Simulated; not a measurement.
**BeMgH2+ (doublet): trial inputs and their diagnosis**

3 inputs are run for BeMgH2+ (doublet) as typed; the log has to tell whether the result can be used and what must change.

The runs use an electronic-structure code, Gaussian basis; the settings change from run to run.

23 further runs of the same task are left out: 3 for a known fault of the program, 9 that didn't finish, 11 set aside as unsound or not needed. Runs told in other sessions of the task aren't counted.

### Step 1. The geometry

The geometry is a PBE0/def2-TZVP stationary point (not a proven minimum) of the parent state, kept for this charge and spin.

4 atoms, charge 1, spin multiplicity 2.

Atoms are counted from 1 here; the program's logs count them from 0.

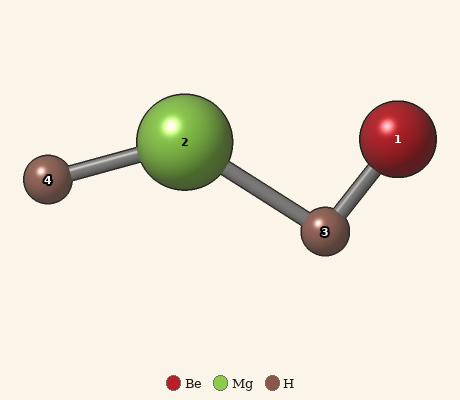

The structure; beryllium red, magnesium green, hydrogen brown; atoms are numbered from 1 in the order of the file.

### Step 2. Input 1

The input, in.yaml:

```yaml
crystal:
  periodic: [false, false, false]
  atoms:
    - {symbol: Be, position_ang: [0.000000, -0.064014, 1.914191]}
    - {symbol: Mg, position_ang: [0.000000, -0.036767, -0.656886]}
    - {symbol: H, position_ang: [0.000000, 1.049072, 1.031751]}
    - {symbol: H, position_ang: [0.000000, 0.409865, -2.307047]}
basis:
  gaussian: {orbitals: 6-31G}
total_charge: 1
magnetization: {spin_polarized: false, initial_magnetization: 1}
correlation: {method: fic_mrcisd_q, electrons: outside_noble_gas}
accuracy: high
```

The run is started by

```bash
dft run in.yaml --threads 1 --pin off --events-out ev --progress --plain --max-ram 2393MiB
```

Log:

```text
Error: this correlation method needs an active space: name one as the reference
```

Wall time 0.03 s (1 thread of Arm Neoverse V2, shared host).

What is wrong: The run was refused. This method needs an active space and has none. Cure: add an active_space block.

### Step 3. Input 2

The input, in.yaml:

```yaml
crystal:
  periodic: [false, false, false]
  atoms:
    - {symbol: Be, position_ang: [0.000000, -0.064014, 1.914191]}
    - {symbol: Mg, position_ang: [0.000000, -0.036767, -0.656886]}
    - {symbol: H, position_ang: [0.000000, 1.049072, 1.031751]}
    - {symbol: H, position_ang: [0.000000, 0.409865, -2.307047]}
basis:
  gaussian: {orbitals: "6-31G*", fitting: {mean_field: def2-universal-jkfit}}
total_charge: 1
magnetization: {spin_polarized: false, initial_magnetization: 1}
hamiltonian: {xc: pbe}
correlation: {active_space: {window: {electrons: 3, orbitals: 3}}}
```

Same command.

Log:

```text
Error: invalid value for `correlation.active_space`: it starts from restricted Hartree–Fock orbitals; set hamiltonian.xc: hf without magnetization.spin_polarized
```

It took 0.03 s on 1 thread of Arm Neoverse V2, shared host.

What is wrong: The run was refused. An active space is asked on a functional's orbitals. Cure: start from Hartree-Fock.

### Step 4. Input 3

The input, in.yaml:

```yaml
crystal:
  periodic: [false, false, false]
  atoms:
    - {symbol: Be, position_ang: [0.000000, -0.064014, 1.914191]}
    - {symbol: Mg, position_ang: [0.000000, -0.036767, -0.656886]}
    - {symbol: H, position_ang: [0.000000, 1.049072, 1.031751]}
    - {symbol: H, position_ang: [0.000000, 0.409865, -2.307047]}
basis:
  gaussian: {orbitals: def2-SVP}
total_charge: 1
magnetization: {spin_polarized: false, initial_magnetization: 1}
correlation: {method: fic_mrcisd_q, electrons: all, active_space: {window: {electrons: 3, orbitals: 3}, states: [{multiplicity: 2, irrep: 12, weights: [1]}]}}
```

The command is unchanged.

Log:

```text
Functional definition: HF
  name "HF"
  cite "Fock, Z. Phys. 61, 126 (1930) doi:10.1007/BF01340294"
  parent pbe
  exchange = exact_x
  correlation = 0
the irreps are read with x along [0.000, 1.000, 0.000], y along [0.000, 0.000, 1.000] and z along [1.000, 0.000, 0.000] of the geometry given
655 factors; integrals over basis functions are off by at most 1.5e-7 eV
mean field evaluation 1: about -5848.9142 eV, gradient 7.7e0 eV
mean field evaluation 2: about -5849.0109 eV, gradient 7.9e0 eV
mean field evaluation 4: about -5850.0756 eV, gradient 6.5e-1 eV
mean field evaluation 8: about -5850.0851 eV, gradient 1.0e-1 eV
mean field -5850.08530682 eV, -214.9866696955 hartree, gradient 2.3e-6 eV, S^2 0.750000; 0 other end points of the search recorded, 0 dependent functions left out
reference -5850.08530682 eV, -214.9866696955 hartree; 9, 8 occupied and 28, 29 virtual orbitals, 655 factors
Error: the irrep 12 is not accepted for these orbitals, which take A', A'', or 1 to 2
```

Wall time 0.21 s (1 thread of Arm Neoverse V2, shared host).

**Diagnosis.** The run stopped with an error. The symmetry label isn't among those of the (sub)group in which the program labels its orbitals. To mend it, name an irrep that the log lists.

### Step 5. Summary

```csv
input,level,ended,cause,time
1,'fic_mrcisd_q'/6-31G,refused,this method needs an active space and has none,0.03 s
2,"CASSCF(3,3)/6-31G*",refused,an active space is asked on a functional's orbitals,0.03 s
3,"MRCISD+Q(3,3)/def2-SVP",stopped by an error,the symmetry label isn't among those of the (sub)group in which the program labels its orbitals,0.21 s
```

2 refused, 1 stopped by an error.
